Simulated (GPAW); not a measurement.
**Se K-edge XANES of Cs2Se (R-3m)**

What does one-electron theory with a core hole give for the Se K edge of Cs2Se (R-3m)?

Main program and level: GPAW 26.7.0; X-ray absorption from dipole matrix elements to empty bands, plane-wave PAW LDA.

## Step 1: Set-up

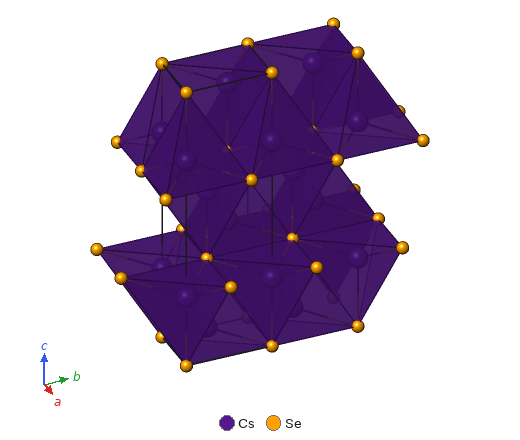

Start, viewed slightly off an axis; caesium purple, selenium orange. 1×2×1 cells are drawn. This picture shows the conventional cell, with its axes. Some periodic images of atoms are drawn too.

Structure file:

```xyz
3
Lattice="2.9889 1.7257 4.8714 -2.9889 1.7257 4.8714 0.0000 -3.4513 4.8714" Properties=species:S:1:pos:R:3 pbc="T T T"
Cs    0.0000    0.0000    3.6616
Cs    0.0000    0.0000   10.9526
Se    0.0000    0.0000    0.0000
```

## Step 2: Ground state of the crystal

A plain self-consistent run shows whether there is a gap, which decides the set-up of the core-hole run.

Contents of scf.py:

```python
import numpy as np
from ase import Atoms
from ase.parallel import parprint, paropen
from gpaw import GPAW, PW, FermiDirac, Mixer, MixerDif, setup_paths
from gpaw.test import gen
setup_paths.insert(0, '.')
gen('Se', name='nch1s', xcname='LDA', corehole=(1, 0, 0), write_xml=True)
from gpaw.mpi import world
world.barrier()

atoms = Atoms('Cs2Se',
    cell=[[2.98894639, 1.725669, 4.8714017],
     [-2.98894639, 1.725669, 4.8714017],
     [0, -3.451338, 4.8714017]],
    scaled_positions=[[0.25055012, 0.25055012, 0.25055012],
     [0.74944988, 0.74944988, 0.74944988],
     [0, 0, 0]],
    pbc=True)
atoms.calc = calc = GPAW(legacy_gpaw=True, mode=PW(430, force_complex_dtype=True), xc='LDA', setups={2: 'nch1s'},
    kpts={'size': (5, 5, 5), 'gamma': True}, occupations=FermiDirac(0.05),
    charge=0, mixer=Mixer(0.1, 5, 50), maxiter=150,
    convergence={'density': 0.0001, 'eigenstates': 1e-6}, txt='scf.txt')
energy = atoms.get_potential_energy() + calc.get_reference_energy()
ef = calc.get_fermi_level()
out = dict(energy=energy, fermi=ef, forces=atoms.get_forces().tolist())
parprint(f'all-electron energy {energy:.4f} eV, Fermi level {ef:.4f} eV')
ev = np.array([[calc.get_eigenvalues(k, s) for k in range(len(calc.get_ibz_k_points()))] for s in range(calc.get_number_of_spins())])
out['homo'], out['lumo'], out['counts'] = ev[ev < ef].max(), ev[ev > ef].min(), sorted(set((ev < ef).sum((0, 2)).tolist()))
out['filled'] = (ev[:, 0] < ef).sum(1).tolist()
import json
with paropen('out.json', 'w') as f:
    json.dump(out, f)
```

Launch:

```bash
OMP_NUM_THREADS=1 mpirun -n 4 gpaw python scf.py
```

Numbers of over 12 decimals in the logs are rounded to 6 here.

The program printed:

```text
Input parameters:
  convergence: {density: 0.0001,
                eigenstates: 1e-06}
  kpts: {gamma: True,
         size: (5, 5, 5)}
  maxiter: 150
  mixer: {backend: pulay,
          beta: 0.1,
          method: separate,
          nmaxold: 5,
          weight: 50}
  mode: {ecut: 430.0,
         force_complex_dtype: True,
         name: pw}
  occupations: {fixmagmom: False,
                name: fermi-dirac,
                width: 0.05}
  setups: {2: nch1s}

Initialize ...

[... PAW data sets ...]

Reference energy: -489285.704166  # eV

Spin-paired calculation

[... convergence settings ...]
Symmetries present (total): 4
  [... symmetry matrices ...]

125 k-points: 5 x 5 x 5 Monkhorst-Pack grid
39 k-points in the irreducible part of the Brillouin zone
       k-points in crystal coordinates                weights
   0:     0.00000000    0.00000000    0.00000000          1/125
   1:     0.00000000    0.00000000    0.20000000          2/125
   2:     0.00000000    0.00000000    0.40000000          2/125
   3:     0.20000000   -0.20000000    0.00000000          2/125
   4:     0.20000000   -0.20000000    0.20000000          4/125
   5:     0.20000000   -0.20000000    0.40000000          4/125
   6:     0.20000000    0.00000000   -0.40000000          4/125
   7:     0.20000000    0.00000000   -0.20000000          4/125
   8:     0.20000000    0.00000000    0.00000000          4/125
   9:     0.20000000    0.00000000    0.20000000          4/125
          ...
  38:     0.40000000    0.40000000    0.40000000          2/125

Wave functions: Plane wave expansion
  Cutoff energy: 430.000 eV
  Number of coefficients (min, max): 3035, 3101
  Pulay-stress correction: 0.000000 eV/Ang^3 (de/decut=0.000000)
  Using FFTW library
  Wavefunction extrapolation:
    Improved wavefunction reuse through dual PAW basis

Occupation numbers: Fermi-Dirac:
  width: 0.0500  # eV

Eigensolver
   Davidson(niter=2)

Densities:
  Coarse grid: 30*30*30 grid
  Fine grid: 60*60*60 grid
  Total Charge: 0.000000

Density mixing:
  Method: separate
  Backend: pulay
  Linear mixing parameter: 0.1
  old densities: 5
  Width of damping distribution: 1.1
  Damping of long wavelength oscillations: 50

[... Hamiltonian set-up ...]
Number of atoms: 3
Number of atomic orbitals: 14
Number of bands in calculation: 14
Number of valence electrons: 24
Bands to converge: occupied

... initialized

Initializing position-dependent things.

Density initialized from atomic densities
Creating initial wave functions:
  14 bands from LCAO basis set

       Cs

       Cs

       Se

Atomic positions and initial magnetic moments

Positions:
   0 Cs    -0.000000    0.000000    3.661591    ( 0.0000,  0.0000,  0.0000)
   1 Cs     0.000000    0.000000   10.952614    ( 0.0000,  0.0000,  0.0000)
   2 Se     0.000000    0.000000    0.000000    ( 0.0000,  0.0000,  0.0000)

Unit cell:
           periodic     x           y           z      points  spacing
  1. axis:    yes    2.988946    1.725669    4.871402    30     0.1627
  2. axis:    yes   -2.988946    1.725669    4.871402    30     0.1627
  3. axis:    yes    0.000000   -3.451338    4.871402    30     0.1627

  Lengths:   5.970116   5.970116   5.970116
  Angles:   60.086196  60.086196  60.086196

Effective grid spacing dv^(1/3) = 0.1774

iter:   1   -11.056000
iter:   2   -10.400790   -1.88  -0.98
iter:   3    -9.535692   -1.37  -1.07
iter:   4    -9.483965   -2.63  -1.38
iter:   5    -9.462330   -2.54  -1.56
iter:   6    -9.455308   -2.78  -1.92
iter:   7    -9.446978   -3.36  -2.12
iter:   8    -9.447205c  -4.30  -2.63
iter:   9    -9.446977c  -5.02  -2.82
iter:  10    -9.447077c  -5.39  -2.90
iter:  11    -9.447046c  -5.67  -2.89
iter:  12    -9.447004c  -5.29  -3.10
iter:  13    -9.447029c  -5.57  -3.17
iter:  14    -9.447004c  -6.09c -3.09
iter:  15    -9.447006c  -6.15c -3.15
iter:  16    -9.447014c  -6.02c -3.29
iter:  17    -9.447003c  -6.25c -3.42
iter:  18    -9.447001c  -6.77c -3.54
iter:  19    -9.447001c  -7.59c -3.72
iter:  20    -9.447000c  -7.53c -3.85
iter:  21    -9.447000c  -8.51c -4.07c

Converged after 21 iterations.

Dipole moment: (0.000000, -0.000000, -0.000000) |e|*Ang

Energy contributions relative to reference atoms: (reference = -489285.704166)

Kinetic:         +5.532734
Potential:       -3.877430
External:        +0.000000
XC:             -10.946274
Entropy (-ST):   -0.000000
Local:           -0.156031
SIC:             +0.000000
--------------------------
Free energy:     -9.447000
Extrapolated:    -9.447000

Showing only first 2 kpts
 Kpt  Band  Eigenvalues  Occupancy
  0    10      2.28465    2.00000
  0    11      2.28700    2.00000
  0    12      4.37709    0.00000
  0    13      8.11597    0.00000

  1    10      2.38266    2.00000
  1    11      2.38314    2.00000
  1    12      5.05546    0.00000
  1    13      7.00517    0.00000

Fermi level: 3.67784

Gap: 1.591 eV
Transition (v -> c):
  (s=0, k=28, n=11, [0.40, 0.00, 0.40]) -> (s=0, k=0, n=12, [0.00, 0.00, 0.00])
Direct/indirect transitions are different
Direct gap: 2.090 eV
Transition at: (s=0, k=0, n=11, [0.00, 0.00, 0.00])

Forces in eV/Ang:
  0 Cs    0.00000    0.00000   -0.00855
  1 Cs    0.00000   -0.00000    0.00855
  2 Se    0.00000    0.00000    0.00000
Scalar-relativistic atomic LDA calculation for Se (Selenium, Z=34)
Core hole in 1s state (1s occupation: 2.0)
600 radial gridpoints.
|------------------------------------------------|
|------------------------------------------------|
[... the atom generator's iteration count ...]

Energy contributions:
-------------------------
Kinetic:    +2473.673807
XC:           -84.568572
Potential:  -4815.191637
-------------------------
Total:      -2426.086403

state      eigenvalue         ekin         rmax
-----------------------------------------------
1s^2.0 :  -458.454063   585.610500        0.029
2s^2.0 :   -58.944272   113.958427        0.165
2p^6.0 :   -51.926385   111.024402        0.132
3s^2.0 :    -7.811225    26.858720        0.503
3p^6.0 :    -5.612216    24.321149        0.500
3d^10.0:    -1.962010    19.216000        0.451
4s^2.0 :    -0.642093     3.714776        1.502
4p^4.0 :    -0.244602     2.288913        1.798
-----------------------------------------------
(units: Bohr and Hartree)

Generating PAW setup
Kinetic energy of the core from tauc = 2487.595922257786
Cutoffs:
rc(s)=1.600
rc(p)=1.900
rc(d)=1.600
rc(vbar)=1.440
rc(comp)=1.600
rc(nct)=1.900

Kinetic energy of the core states: 2457.088603
Charge: 0.0
Core electrons: 28.0
Valence electrons: 6.0
Pseudo-core charge: 1.089569
Shape function alpha=3.906
Pseudo-electron charge 7.390631
state    eigenvalue         norm
--------------------------------
4s(2) :    -0.642093     1.095786
*s    :     0.357907
4p(4) :    -0.244602     1.027373
*p    :     0.755398
*d    :     0.000000
--------------------------------

Diagonalizing with gridspacing h=0.050

state   all-electron     PAW
-------------------------------
4s:      -0.642093    -0.642657
4p:      -0.244602    -0.244988
*d:                    0.040490
*f:                    0.073581
-------------------------------
all-electron energy -489295.1512 eV, Fermi level 3.6778 eV
```

The job ended after 11 s (4 MPI ranks of Intel Xeon Platinum 8559C (Emerald Rapids), shared host; peak memory 0.2 GiB).

The mesh shows a gap of 1.59 eV, so the hole is first treated in a charged cell, without the excited electron.

## Step 3: Spectrum without a core hole, Se atom 3

Without a hole the spectrum is the empty density of states of the right symmetry on the absorber, weighted by matrix elements. It needs only the small cell and serves as the baseline. The data set with a hole of occupation 0 only carries the core orbital.

The absorber has 8 Cs at 3.66 Å (cubic, site symmetry -3m).

Contents of xas.py:

```python
import numpy as np
from ase import Atoms
from ase.parallel import parprint, paropen
from gpaw import GPAW, PW, FermiDirac, Mixer, MixerDif, setup_paths
from gpaw.test import gen
setup_paths.insert(0, '.')
gen('Se', name='nch1s', xcname='LDA', corehole=(1, 0, 0), write_xml=True)
from gpaw.mpi import world
world.barrier()

atoms = Atoms('Cs2Se',
    cell=[[2.98894639, 1.725669, 4.8714017],
     [-2.98894639, 1.725669, 4.8714017],
     [0, -3.451338, 4.8714017]],
    scaled_positions=[[0.25055012, 0.25055012, 0.25055012],
     [0.74944988, 0.74944988, 0.74944988],
     [0, 0, 0]],
    pbc=True)
atoms.calc = calc = GPAW(legacy_gpaw=True, mode=PW(430, force_complex_dtype=True), xc='LDA', setups={2: 'nch1s'},
    kpts={'size': (5, 5, 5), 'gamma': True}, occupations=FermiDirac(0.02),
    charge=0, mixer=Mixer(0.1, 5, 50), maxiter=150,
    convergence={'density': 0.0001, 'eigenstates': 1e-6}, txt='scf.txt')
energy = atoms.get_potential_energy() + calc.get_reference_energy()
ef = calc.get_fermi_level()
out = dict(energy=energy, fermi=ef, forces=atoms.get_forces().tolist())
parprint(f'all-electron energy {energy:.4f} eV, Fermi level {ef:.4f} eV')
ev = np.array([[calc.get_eigenvalues(k, s) for k in range(len(calc.get_ibz_k_points()))] for s in range(calc.get_number_of_spins())])
out['homo'], out['lumo'], out['counts'] = ev[ev < ef].max(), ev[ev > ef].min(), sorted(set((ev < ef).sum((0, 2)).tolist()))
out['filled'] = (ev[:, 0] < ef).sum(1).tolist()

from ase.units import Ha
from gpaw.xas import dipole_matrix_elements
nb = int(calc.get_number_of_electrons() / 2) + 93
top, nb = nb, nb + 8 + nb // 12
nscf = calc.fixed_density(kpts={'size': (4, 4, 4), 'gamma': True}, nbands=nb,
    convergence={'bands': top, 'eigenstates': 5e-3}, maxiter=60, txt='nscf.txt')
cell = atoms.cell.array
ops = [cell.T @ U.T @ np.linalg.inv(cell.T) for U in nscf.wfs.kd.symmetry.op_scc]
filled = [12]  # bands filled in the ground state, by spin
E = np.arange(-25, 34, 0.1)
fwhm = np.interp(E, [4, 25], [2.33, 3.5])
Y, X, zero, highest = 0, 0, 1e9, 1e9
for spin in range(nscf.get_number_of_spins()):
    wfs = nscf.wfs
    mine = wfs.bd.get_slice()  # this rank's bands
    A = dipole_matrix_elements(wfs.setups[2])
    eps = np.zeros((wfs.kd.nibzkpts, nb))
    d = np.zeros((3, A.shape[1], wfs.kd.nibzkpts, nb), complex)
    for kpt in wfs.kpt_u:
        if kpt.s == spin and 2 in kpt.P_ani:
            eps[kpt.k, mine] = kpt.eps_n * Ha
            d[:, :, kpt.k, mine] = (kpt.weight * wfs.nspins / 2) ** 0.5 * np.inner(A, kpt.P_ani[2])
    world.sum(eps)
    world.sum(d)
    T = np.einsum('amkn,bmkn->abkn', d, d.conj()).real
    T = sum(np.einsum('ai,ijkn,bj->abkn', R, T, R) for R in ops) / len(ops)
    empty = np.ones_like(eps, bool) & (np.arange(nb) >= filled[spin])
    zero, highest = min(zero, eps[empty].min()), min(highest, eps[:, top - 1].min())
    lines = [(eps, T, empty)] if spin == 0 else lines + [(eps, T, empty)]
for eps, T, empty in lines:
    f = np.einsum('aakn->akn', T).reshape(3, -1)
    x = eps.ravel() - zero
    w = np.interp(x, E, fwhm) / 2.35482
    g = np.exp(-0.5 * ((E[:, None] - x) / w) ** 2) / (w * (2 * np.pi) ** 0.5)
    Y = Y + (f * empty.ravel()) @ g.T
    X = X + (f * ~empty.ravel()) @ g.T
out.update(E=E.round(2).tolist(), xas=Y.tolist(), xes=X.tolist(), zero=zero, valid=highest - zero, nk=len(eps), nb=nb)
for i in range(0, len(E), 10):
    parprint(f'{E[i]:7.2f}', *(f'{v:10.3e}' for v in Y[:, i]))
import json
with paropen('out.json', 'w') as f:
    json.dump(out, f)
```

Launch:

```bash
OMP_NUM_THREADS=1 mpirun -n 4 gpaw python xas.py
```

The program printed:

```text
Input parameters:
  convergence: {density: 0.0001,
                eigenstates: 1e-06}
  kpts: {gamma: True,
         size: (5, 5, 5)}
  maxiter: 150
  mixer: {backend: pulay,
          beta: 0.1,
          method: separate,
          nmaxold: 5,
          weight: 50}
  mode: {ecut: 430.0,
         force_complex_dtype: True,
         name: pw}
  occupations: {fixmagmom: False,
                name: fermi-dirac,
[...]
*p    :     0.755398
*d    :     0.000000
--------------------------------

Diagonalizing with gridspacing h=0.050

state   all-electron     PAW
-------------------------------
4s:      -0.642093    -0.642657
4p:      -0.244602    -0.244988
*d:                    0.040490
*f:                    0.073581
-------------------------------
all-electron energy -489295.1512 eV, Fermi level 3.2954 eV
[...]
32.00  9.688e-08  9.688e-08  9.666e-08
  33.00  9.734e-08  9.736e-08  9.702e-08
[key lines of the parts left out:]
Converged after 21 iterations.
Dipole moment: (0.000000, -0.000000, -0.000000) |e|*Ang
Free energy:     -9.447000
Fermi level: 3.29536
```

The job ended after 27 s (4 MPI ranks; peak memory 0.29 GiB).

The Se K spectrum, Se atom 3, no core hole (energy from the lowest empty level; intensity scaled to a mean of 1 over the first 20 eV):

```
E (eV)  intensity
  -2.0       0.00
  -0.5       0.06
   1.0       0.41
   2.5       0.89
   4.0       1.21
   5.5       1.57
   7.0       1.49
   8.5       1.01
  10.0       0.88
  11.5       0.82
  13.0       0.98
  14.5       1.04
  16.0       0.92
  17.5       0.98
  19.0       0.91
  20.5       0.85
  22.0       0.93
  23.5       0.87
  25.0       0.85
  26.5       0.99
  28.0       1.09
  29.5       1.07
  31.0       1.01
```

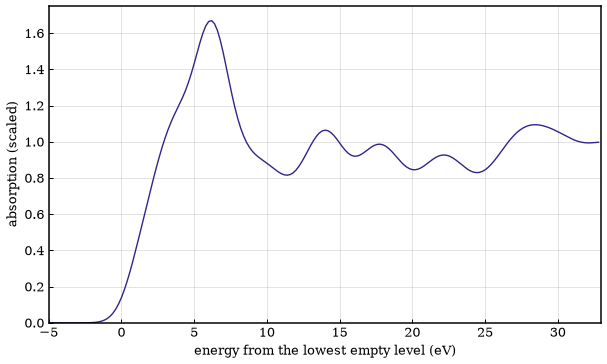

The Se K edge, Se atom 3, no core hole: main maxima at 6.2, 14.0 and 28.4 eV.

Main maxima below 30 eV (height): 6.2 eV (1.67), 14.0 eV (1.06), 17.8 eV (0.99), 22.2 eV (0.93) and 28.4 eV (1.09). A K edge sees empty p states on the absorber.

The same matrix elements for filled bands give the Se K emission of Se atom 3 (ground-state approximation; energy from the lowest empty level, largest value 1):

```
E (eV)  emission
 -24.0      0.00
 -22.5      0.00
 -21.0      0.00
 -19.5      0.00
 -18.0      0.00
 -16.5      0.00
 -15.0      0.00
 -13.5      0.00
 -12.0      0.00
 -10.5      0.00
  -9.0      0.00
  -7.5      0.00
  -6.0      0.00
  -4.5      0.03
  -3.0      0.52
  -1.5      0.94
   0.0      0.18
   1.5      0.00
   3.0      0.00
```

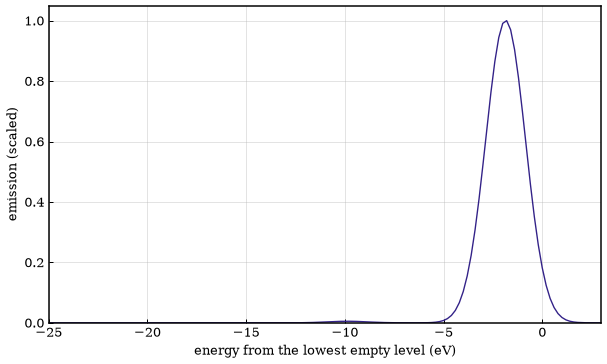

X-ray emission from the filled bands.

Emission maxima: -1.8 eV (1.00).

## Step 4: Reference energy of the cell

The photon energy needs a difference of total energies, so the cell and mesh of the coming hole run are first run without a hole.

scf.py, as its differences from that of step 2:

```diff
@@ -11,5 +11,5 @@
 atoms = Atoms('Cs2Se',
-    cell=[[2.98894639, 1.725669, 4.8714017],
-     [-2.98894639, 1.725669, 4.8714017],
-     [0, -3.451338, 4.8714017]],
+    cell=[[0, -3.451338, 4.8714017],
+     [2.98894639, 1.725669, 4.8714017],
+     [-2.98894639, 1.725669, 4.8714017]],
     scaled_positions=[[0.25055012, 0.25055012, 0.25055012],
@@ -19,3 +19,3 @@
 atoms.calc = calc = GPAW(legacy_gpaw=True, mode=PW(430, force_complex_dtype=True), xc='LDA', setups={2: 'nch1s'},
-    kpts={'size': (5, 5, 5), 'gamma': True}, occupations=FermiDirac(0.05),
+    kpts={'size': (4, 4, 4), 'gamma': True}, occupations=FermiDirac(0.02),
     charge=0, mixer=Mixer(0.1, 5, 50), maxiter=150,
```

Launch:

```bash
OMP_NUM_THREADS=1 mpirun -n 4 gpaw python scf.py
```

The program printed:

```text
Input parameters:
  convergence: {density: 0.0001,
                eigenstates: 1e-06}
  kpts: {gamma: True,
         size: (4, 4, 4)}
  maxiter: 150
  mixer: {backend: pulay,
          beta: 0.1,
          method: separate,
          nmaxold: 5,
          weight: 50}
  mode: {ecut: 430.0,
         force_complex_dtype: True,
         name: pw}
  occupations: {fixmagmom: False,
                name: fermi-dirac,
[...]
4s(2) :    -0.642093     1.095786
*s    :     0.357907
4p(4) :    -0.244602     1.027373
*p    :     0.755398
*d    :     0.000000
--------------------------------

Diagonalizing with gridspacing h=0.050

state   all-electron     PAW
-------------------------------
4s:      -0.642093    -0.642657
4p:      -0.244602    -0.244988
*d:                    0.040490
*f:                    0.073581
-------------------------------
all-electron energy -489295.1510 eV, Fermi level 3.3353 eV
[key lines of the parts left out:]
Converged after 23 iterations.
Dipole moment: (0.000000, 0.000000, -0.000000) |e|*Ang
Free energy:     -9.446819
Fermi level: 3.33530
```

Run time: 8.3 s. Hardware: 4 MPI ranks; peak memory 0.19 GiB.

Reference energy: -489295.151 eV with the cores included.

(Continued in part 2 of 3.)

[Banner, clock and machine lines of the logs are left out without a mark of their own.]

[Logs are printed without paths, hosts, clocks, repeated set-up lines and the standing remarks that a program may print on its own settings, such as how far it seeks lower states.]

[Hosts, paths, dates, database ids (printed as entryN), source tags and the programs' standing remarks are cut or masked in the printed files.]

[Lists of maxima count a maximum above −3 eV only where it reaches 4 % of the highest in the window and stands out from its surroundings by 2 % of it (1.5 % where it reaches 55 %); shoulders and weaker maxima are passed over, and of the rest the first, up to two pre-edge ones and the few strongest are named.]
